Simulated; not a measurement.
# Y on the Sr site in SrO: how the atoms around it move

Y on the Sr site in SrO, a crystal with space group Fm3̄m: neutral, in a supercell of 54 atoms whose total spin moment was set to 1 μB. The atoms were relaxed with r²SCAN.

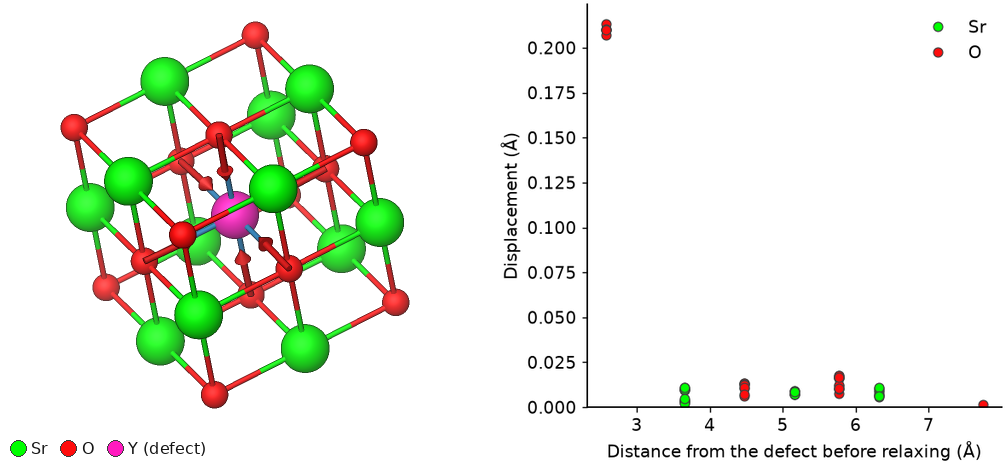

Left: the surroundings of the defect before relaxing, with arrows 7 times as long as the displacements. Right: how far each other atom moves.

The nearest neighbours of the Y atom are six O. Their distance from it shrinks from 2.58 to 2.37 Å on average. The largest displacement of another atom is 0.21 Å; beyond 5.5 Å, half the shortest distance between a defect and its periodic image, no atom moves by more than 0.02 Å.

Run time: 9.1 min on 4 threads of Intel Xeon Platinum 8375C at 2.90GHz (Ice Lake), shared host (relaxation of atoms, r2SCAN, spin-polarised, Sr26YO27, 54 atoms, k-mesh 1×1×1, cutoff 500 eV).
